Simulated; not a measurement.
# Molecular dynamics of ScN3H6 (part 1 of 2)

- system: ScN3H6, SMILES [NH2][Sc]([NH2])[NH2]
- method: RKS BLYP/6-31G*

The geometry comes from this level: PBE0-D4/def2-TZVP. Figures and captions count atoms from 1; the log counts them from 0 in places.

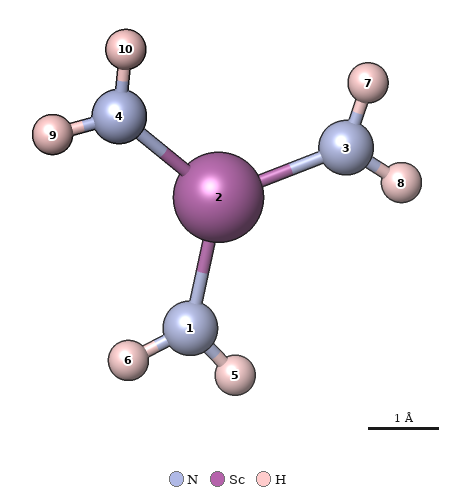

The input geometry (ball-and-stick view, seen at a tilt; atoms are numbered from 1 in the order of the input). Sticks mark near contacts.

### Summary

- outcome: finished
- mean temperature over the second half: 300 K
- trajectory: 30 steps, 15 fs
- ensemble: nve
- temperature in the input: 500 K
- time step: 0.5 fs
- potential energy (last step): −25267.3656 eV
- SCF solution under orbital rotations (last step): stable
- largest force (length of the vector) (last step): 1.582 eV/Å
- dipole moment (last step): 1.11 D
- hardware: 4 threads of Arm Neoverse V2, 23 GiB of memory available, shared host
- wall time: 32 s (CPU time 2 min)
- peak memory: 0.16 GiB

### Notes

So short a trajectory is not equilibrated.

### Input file
```yaml
crystal:
  periodic: [false, false, false]
  atoms:
    - {symbol: N, position_ang: [-1.535527, 0.584686, -1.129654]}
    - {symbol: Sc, position_ang: [0.003139, -0.000701, -0.003688]}
    - {symbol: N, position_ang: [0.294252, -1.940687, 0.356089]}
    - {symbol: N, position_ang: [1.244142, 1.355376, 0.770321]}
    - {symbol: H, position_ang: [-2.225807, -0.013261, -1.566909]}
    - {symbol: H, position_ang: [-1.778094, 1.537863, -1.370305]}
    - {symbol: H, position_ang: [1.035099, -2.347057, 0.914017]}
    - {symbol: H, position_ang: [-0.273668, -2.708096, 0.018660]}
    - {symbol: H, position_ang: [1.186708, 2.359795, 0.655840]}
    - {symbol: H, position_ang: [2.049756, 1.172092, 1.355641]}
basis:
  gaussian: {orbitals: "6-31G*"}
hamiltonian: {xc: {name: BLYP}}
md: {timestep: 0.5 fs, n_steps: 30, ensemble: nve, temperature: 500, initial_velocities: maxwell_boltzmann, seed: 438}
```

Launch command:
```bash
dft run in.yaml --threads 4 --pin off --events-out ev --progress --plain --max-ram 10444MiB
```

### Output
```
Functional definition: BLYP
  name "BLYP"
  cite "Becke, Phys. Rev. A 38, 3098 (1988) doi:10.1103/PhysRevA.38.3098"
  cite "Lee, Yang & Parr, Phys. Rev. B 37, 785 (1988) doi:10.1103/PhysRevB.37.785"
  parameter beta = 0.0042
  parameter a = 0.04918
  parameter b = 0.132
  parameter c = 0.2533
  parameter d = 0.349
  exchange = b88_x(beta = beta)
  correlation = lyp_c(a = a, b = b, c = c, d = d)
1235 factors; their error is unknown
mean field evaluation 1: about -25237.4722 eV, gradient 1.2e2 eV
mean field evaluation 2: about -24854.0886 eV, gradient 4.2e2 eV
mean field evaluation 4: about -25262.2123 eV, gradient 4.6e1 eV
mean field evaluation 8: about -25267.7159 eV, gradient 1.4e-1 eV
mean field evaluation 16: about -25267.6596 eV, gradient 1.7e-3 eV
mean field -25267.65958215 eV, -928.5693626093 hartree, gradient 3.5e-5 eV, S^2 0.000000; 0 other end points of the search recorded, 0 dependent functions left out
the calculation of the forces begins
reference -25267.66001680 eV, -928.5693785821 hartree; 24, 24 occupied and 69, 69 virtual orbitals, 1235 factors
md step     0: t =     0.00 fs  T =   500.0 K  F+E_penalty+E_count = -25267.65958215 eV  E_kin = 0.517040 eV  conserved = -25267.14254216 eV  (28 SCF iters)
these checks for a lower state are left out or cut short: starts, cluster_reference, orbital_swaps, neighbouring_geometries, increment
1235 factors; their error is unknown
mean field -25267.66847780 eV, -928.5696895185 hartree, gradient 2.6e-5 eV, S^2 0.000000; 0 other end points of the search recorded, 0 dependent functions left out
the calculation of the forces begins
reference -25267.66891280 eV, -928.5697055041 hartree; 24, 24 occupied and 69, 69 virtual orbitals, 1235 factors
md step     1: t =     0.50 fs  T =   508.4 K  F+E_penalty+E_count = -25267.66847780 eV  E_kin = 0.525710 eV  conserved = -25267.14276763 eV  (31 SCF iters)
[... from here on the SCF iterations and repeated set-up lines of each step are left out, up to the last step ...]
md step     2: t =     1.00 fs  T =   502.1 K  F+E_penalty+E_count = -25267.66186823 eV  E_kin = 0.519175 eV  conserved = -25267.14269295 eV  (32 SCF iters)
md step     3: t =     1.50 fs  T =   481.9 K  F+E_penalty+E_count = -25267.64071676 eV  E_kin = 0.498315 eV  conserved = -25267.14240137 eV  (32 SCF iters)
md step     4: t =     2.00 fs  T =   452.2 K  F+E_penalty+E_count = -25267.60959874 eV  E_kin = 0.467603 eV  conserved = -25267.14199569 eV  (32 SCF iters)
md step     5: t =     2.50 fs  T =   419.2 K  F+E_penalty+E_count = -25267.57505398 eV  E_kin = 0.433481 eV  conserved = -25267.14157255 eV  (33 SCF iters)
md step     6: t =     3.00 fs  T =   389.5 K  F+E_penalty+E_count = -25267.54397149 eV  E_kin = 0.402751 eV  conserved = -25267.14122076 eV  (32 SCF iters)
md step     7: t =     3.50 fs  T =   368.5 K  F+E_penalty+E_count = -25267.52209629 eV  E_kin = 0.381075 eV  conserved = -25267.14102172 eV  (32 SCF iters)
md step     8: t =     4.00 fs  T =   359.4 K  F+E_penalty+E_count = -25267.51269442 eV  E_kin = 0.371655 eV  conserved = -25267.14103980 eV  (32 SCF iters)
md step     9: t =     4.50 fs  T =   361.9 K  F+E_penalty+E_count = -25267.51554966 eV  E_kin = 0.374250 eV  conserved = -25267.14129976 eV  (32 SCF iters)
md step    10: t =     5.00 fs  T =   372.2 K  F+E_penalty+E_count = -25267.52664319 eV  E_kin = 0.384885 eV  conserved = -25267.14175787 eV  (32 SCF iters)
md step    11: t =     5.50 fs  T =   383.6 K  F+E_penalty+E_count = -25267.53895072 eV  E_kin = 0.396673 eV  conserved = -25267.14227782 eV  (32 SCF iters)
md step    12: t =     6.00 fs  T =   388.8 K  F+E_penalty+E_count = -25267.54465637 eV  E_kin = 0.402013 eV  conserved = -25267.14264333 eV  (32 SCF iters)
md step    13: t =     6.50 fs  T =   382.8 K  F+E_penalty+E_count = -25267.53850324 eV  E_kin = 0.395865 eV  conserved = -25267.14263870 eV  (32 SCF iters)
md step    14: t =     7.00 fs  T =   366.3 K  F+E_penalty+E_count = -25267.52095667 eV  E_kin = 0.378755 eV  conserved = -25267.14220170 eV  (32 SCF iters)
md step    15: t =     7.50 fs  T =   345.6 K  F+E_penalty+E_count = -25267.49892534 eV  E_kin = 0.357384 eV  conserved = -25267.14154156 eV  (32 SCF iters)
md step    16: t =     8.00 fs  T =   330.2 K  F+E_penalty+E_count = -25267.48246310 eV  E_kin = 0.341408 eV  conserved = -25267.14105524 eV  (32 SCF iters)
md step    17: t =     8.50 fs  T =   326.7 K  F+E_penalty+E_count = -25267.47885192 eV  E_kin = 0.337819 eV  conserved = -25267.14103261 eV  (32 SCF iters)
md step    18: t =     9.00 fs  T =   335.4 K  F+E_penalty+E_count = -25267.48831146 eV  E_kin = 0.346875 eV  conserved = -25267.14143626 eV  (32 SCF iters)
md step    19: t =     9.50 fs  T =   350.5 K  F+E_penalty+E_count = -25267.50446363 eV  E_kin = 0.362474 eV  conserved = -25267.14198969 eV  (32 SCF iters)
md step    20: t =    10.00 fs  T =   363.6 K  F+E_penalty+E_count = -25267.51839362 eV  E_kin = 0.375966 eV  conserved = -25267.14242748 eV  (32 SCF iters)
md step    21: t =    10.50 fs  T =   367.6 K  F+E_penalty+E_count = -25267.52277285 eV  E_kin = 0.380144 eV  conserved = -25267.14262897 eV  (32 SCF iters)
md step    22: t =    11.00 fs  T =   359.1 K  F+E_penalty+E_count = -25267.51394215 eV  E_kin = 0.371351 eV  conserved = -25267.14259110 eV  (32 SCF iters)
md step    23: t =    11.50 fs  T =   338.3 K  F+E_penalty+E_count = -25267.49214479 eV  E_kin = 0.349784 eV  conserved = -25267.14236079 eV  (32 SCF iters)
md step    24: t =    12.00 fs  T =   308.3 K  F+E_penalty+E_count = -25267.46084784 eV  E_kin = 0.318846 eV  conserved = -25267.14200187 eV  (32 SCF iters)
md step    25: t =    12.50 fs  T =   274.7 K  F+E_penalty+E_count = -25267.42568998 eV  E_kin = 0.284097 eV  conserved = -25267.14159309 eV  (32 SCF iters)
md step    26: t =    13.00 fs  T =   243.6 K  F+E_penalty+E_count = -25267.39316007 eV  E_kin = 0.251932 eV  conserved = -25267.14122816 eV  (32 SCF iters)
md step    27: t =    13.50 fs  T =   220.5 K  F+E_penalty+E_count = -25267.36905461 eV  E_kin = 0.228050 eV  conserved = -25267.14100433 eV  (33 SCF iters)
md step    28: t =    14.00 fs  T =   208.8 K  F+E_penalty+E_count = -25267.35692031 eV  E_kin = 0.215921 eV  conserved = -25267.14099897 eV  (32 SCF iters)
md step    29: t =    14.50 fs  T =   208.5 K  F+E_penalty+E_count = -25267.35685391 eV  E_kin = 0.215613 eV  conserved = -25267.14124129 eV  (32 SCF iters)
these checks for a lower state are left out or cut short: starts, cluster_reference, orbital_swaps, neighbouring_geometries, increment
1235 factors; their error is unknown
mean field -25267.36510848 eV, -928.5585409013 hartree, gradient 2.6e-5 eV, S^2 0.000000; 0 other end points of the search recorded, 0 dependent functions left out
the calculation of the forces begins
reference -25267.36555208 eV, -928.5585572036 hartree; 24, 24 occupied and 69, 69 virtual orbitals, 1235 factors
1235 factors; their error is unknown
mean field evaluation 256: about -24850.0875 eV, gradient 4.2e2 eV
mean field -25267.36510848 eV, -928.5585409013 hartree, gradient 2.9e-5 eV, S^2 0.000000; 1 other end points of the search recorded, 0 dependent functions left out
the calculation of the forces begins
reference -25267.36555208 eV, -928.5585572036 hartree; 24, 24 occupied and 69, 69 virtual orbitals, 1235 factors
md step    30: t =    15.00 fs  T =   216.1 K  F+E_penalty+E_count = -25267.36510848 eV  E_kin = 0.223424 eV  conserved = -25267.14168448 eV  (31 SCF iters)
```

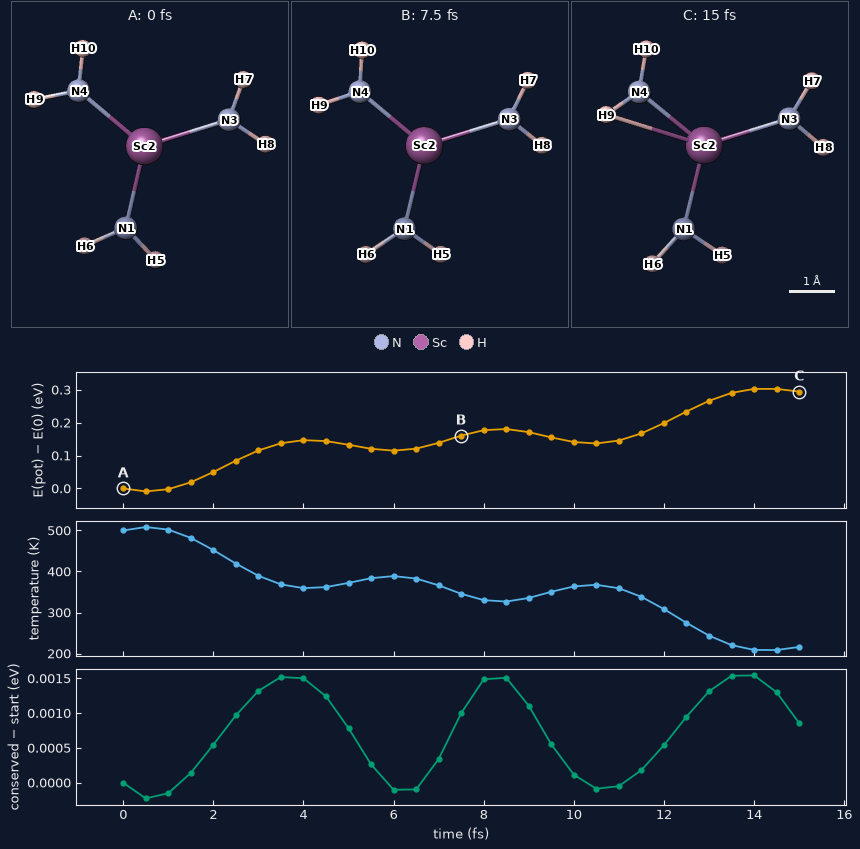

Frames of the molecular dynamics (ball-and-stick, seen at a tilt) above the curves, on which the letters mark them. The trajectory kept here has 31 frames over 15 fs. The temperature starts at 500 K, ranges from 209 to 508 K and averages 300 K over the second half. The potential energy ends 0.294 eV above its first value. The conserved quantity stays within 0.0018 eV. After an unweighted best fit of the last frame on the first, the root-mean-square displacement is 0.23 Å, and H9 has moved furthest (0.43 Å).

```
Total energy: -25267.36555208 eV, -928.5585572036 hartree
Atom 0 at    -1.554982     0.642321    -1.119994 Å, force    -1.525382    -0.353904    -0.223996 eV/Å
Atom 1 at     0.041181     0.001028    -0.048413 Å, force    -0.286233    -0.322068    -0.417365 eV/Å
Atom 2 at     0.282849    -1.945130     0.440258 Å, force    -0.204501    -0.979420    -0.263384 eV/Å
Atom 3 at     1.230509     1.341892     0.761726 Å, force    -0.172587     0.555299     0.801218 eV/Å
Atom 4 at    -2.184070    -0.156885    -1.407463 Å, force     0.640237     0.295086     0.178795 eV/Å
Atom 5 at    -2.228732     1.435251    -1.269708 Å, force     0.994560    -0.253883     0.232019 eV/Å
Atom 6 at     0.940105    -2.526393     1.011055 Å, force    -0.427990     0.577690    -0.368742 eV/Å
Atom 7 at    -0.352929    -2.647868    -0.023881 Å, force     0.483794     0.537960     0.426532 eV/Å
Atom 8 at     0.699555     2.175705     1.140227 Å, force     0.983569    -0.611611    -0.192292 eV/Å
Atom 9 at     2.041670     1.092653     1.367026 Å, force    -0.485468     0.554850    -0.172786 eV/Å
Dipole moment:    -0.114297    -0.158307     0.124217 e Å
```

### Trajectory as extended XYZ (Å, eV, eV/Å), 20 of the 31 frames kept, from step=0 to step=30
```
10
Properties=species:S:1:pos:R:3:forces:R:3 step=0 time_fs=0.0 energy=-25267.65958 temperature=500.0
N    -1.5355    0.5847   -1.1297    0.4118  -0.1559   0.2998
Sc    0.0031   -0.0007   -0.0037    0.0004   0.0015  -0.0006
N     0.2943   -1.9407    0.3561   -0.0763   0.5157  -0.0964
N     1.2441    1.3554    0.7703   -0.3317  -0.3634  -0.2082
H    -2.2258   -0.0133   -1.5669   -0.4410  -0.3776  -0.2805
H    -1.7781    1.5379   -1.3703   -0.1573   0.6045  -0.1561
H     1.0351   -2.3471    0.9140    0.4702  -0.2615   0.3534
H    -0.2737   -2.7081    0.0187   -0.3583  -0.4907  -0.2133
H     1.1867    2.3598    0.6558   -0.0321   0.6398  -0.0707
H     2.0498    1.1721    1.3556    0.5143  -0.1124   0.3726
10
Properties=species:S:1:pos:R:3:forces:R:3 step=2 time_fs=1.0 energy=-25267.66187 temperature=502.1
N    -1.5377    0.5904   -1.1302    0.4083  -0.6742   0.3347
Sc    0.0062   -0.0002   -0.0062   -0.0907  -0.0542  -0.0886
N     0.2948   -1.9390    0.3628   -0.6687  -0.5403  -0.4468
N     1.2406    1.3495    0.7660    0.1919   0.1982   0.1850
H    -2.2163   -0.0462   -1.5506   -0.2449  -0.0341  -0.1680
H    -1.8000    1.5367   -1.3540   -0.3190   0.7397  -0.2664
H     1.0346   -2.3594    0.9239    0.2235  -0.2066   0.1783
H    -0.3002   -2.7216    0.0001    0.4698   0.5150   0.2991
H     1.1594    2.3686    0.7059   -0.0790   0.1803  -0.0914
H     2.0531    1.1815    1.3680    0.1089  -0.1239   0.0641
10
Properties=species:S:1:pos:R:3:forces:R:3 step=3 time_fs=1.5 energy=-25267.64072 temperature=481.9
N    -1.5386    0.5931   -1.1305    0.3328  -0.8373   0.2929
Sc    0.0076    0.0000   -0.0074   -0.1373  -0.0831  -0.1323
N     0.2950   -1.9383    0.3661   -0.8241  -0.9585  -0.5352
N     1.2388    1.3466    0.7638    0.4478   0.5512   0.4121
H    -2.2126   -0.0630   -1.5431   -0.1123   0.1835  -0.0901
H    -1.8121    1.5387   -1.3467   -0.3604   0.6650  -0.2841
H     1.0353   -2.3663    0.9296    0.0574  -0.1459   0.0565
H    -0.3123   -2.7270   -0.0083    0.7853   0.8760   0.5024
H     1.1456    2.3740    0.7306   -0.0838  -0.1240  -0.1151
H     2.0555    1.1857    1.3746   -0.1054  -0.1270  -0.1072
10
Properties=species:S:1:pos:R:3:forces:R:3 step=5 time_fs=2.5 energy=-25267.57505 temperature=419.2
N    -1.5404    0.5981   -1.1307    0.1131  -0.9020   0.1615
Sc    0.0106    0.0004   -0.0100   -0.2274  -0.1409  -0.2151
N     0.2948   -1.9374    0.3724   -0.8875  -1.4952  -0.5620
N     1.2356    1.3411    0.7597    0.8521   1.2369   0.8563
H    -2.2056   -0.0948   -1.5287    0.1247   0.6071   0.0483
H    -1.8387    1.5472   -1.3342   -0.3469   0.2647  -0.2552
H     1.0368   -2.3811    0.9410   -0.2718   0.0057  -0.1898
H    -0.3303   -2.7310   -0.0213    1.1636   1.2719   0.7597
H     1.1172    2.3831    0.7791   -0.0679  -0.7014  -0.2016
H     2.0589    1.1933    1.3866   -0.4521  -0.1468  -0.4021
```
